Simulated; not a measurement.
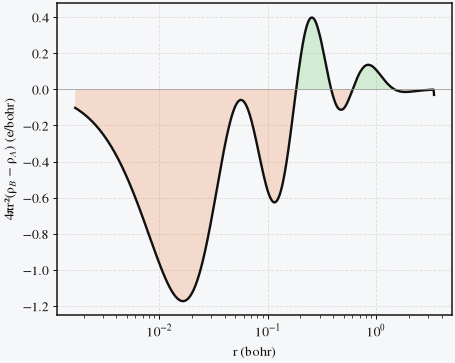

The zinc ion Zn²⁺ in [Ar] 3d10 was computed at two levels of relativity: the Dirac run; the non-relativistic run. Computed with the in-house radial solver. Models: Dirac Kohn-Sham, PBE, spin-unpolarised, spherical densities, point nucleus and non-relativistic Kohn-Sham, PBE, spin-unpolarised, spherical densities, point nucleus.

The plot shows the radial density of run B less that of run A; on the logarithmic r axis, areas aren't charges.

Assign A and B and describe the change of the density.

Answer. A is the Dirac run; B is the non-relativistic run. B holds 0.11 electrons more than A where the difference is positive (most at r = 0.25 bohr) and 0.11 electrons fewer where it is negative (most at r = 0.017 bohr), with no net change. Relativity draws the inner s and p1/2 density in, so the more relativistic run gains charge close to the nucleus.

Time and hardware: of two timed runs behind this, the shorter needed 0.08 s of wall time and the longer 0.1 s, on one thread (processor not recorded).
